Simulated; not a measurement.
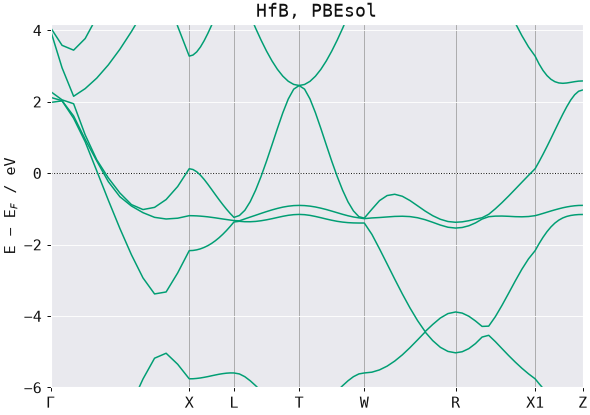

Band structure. Energies are counted from the Fermi level. The path runs straight from each named point to the next.

The input:

```yaml
crystal:
  lattice:
    - [-0.0231, 2.31, 2.31]
    - [2.31, -0.0231, 2.31]
    - [2.2869, 2.2869, 0.0]
  atoms:
    - { symbol: Hf, position: [0.5, 0.5, 0.5] }
    - { symbol: B, position: [0.0, 0.0, 0.0] }
kpoints:
  mp_grid: { grid: [10, 10, 10] }
  band_path:
    path:
      - [0.0, 0.0, 0.0]
      - [-0.3725125, -0.3725125, -0.745025]
      - [-0.495, -0.250025, -0.745025]
      - [-0.5, 0.0, -0.5]
      - [-0.25, 0.25, -0.5]
      - [0.0, 0.0, -0.5]
      - [0.3725125, 0.3725125, -0.254975]
      - [0.5, 0.5, 0.0]
    npoints: 12
scf:
  occupations: { method: fermi_dirac, width: 0.05 }
hamiltonian:
  xc: pbesol
  pseudopotentials: { kind: all_electron, lapw: { basis_error: 0.001 } }
output:
  forces: true
  stress: true
  eigenvalues: true
```

System: HfB, space group Immm, 2 atoms in the primitive cell, strain shear xy of −0.02.

Level of theory: PBEsol, all-electron LAPW, no spin polarisation, no spin-orbit coupling, 10×10×10 k mesh, Fermi-Dirac smearing of 0.05 eV.

Q: Is there a gap at the Fermi level?

A: A metal: 3 bands cross the Fermi level along this path.

Q: On which lines of the path do bands cross the Fermi level?

A: Bands cross the Fermi level on Γ–X, X–L, L–T, T–W and R–X1, and not on W–R and X1–Z.

Spin-orbit coupling is left out, which matters for Hf. The cell is at 23 GPa in this functional. Bands are joined in order of energy, so crossings between the computed points show as kinks or gaps. In reduced coordinates of the cell that was run, X is (−0.373, −0.373, −0.745), L is (−0.495, −0.25, −0.745), T is (−0.5, 0, −0.5), W is (−0.25, 0.25, −0.5), R is (0, 0, −0.5), X1 is (0.373, 0.373, −0.255) and Z is (0.5, 0.5, 0).

Timing: the PBEsol band structure behind this (2 atoms in its input) took 16 s on one thread of AMD EPYC 9R45 (Zen 5), with a peak memory of 0.56 GiB. The command was `dft run input.yaml --threads 1 --pin off --max-ram 3072MiB --backend cpu --events-out ev --progress --plain --runs-dir out`. The host was shared, and the program was a development build.
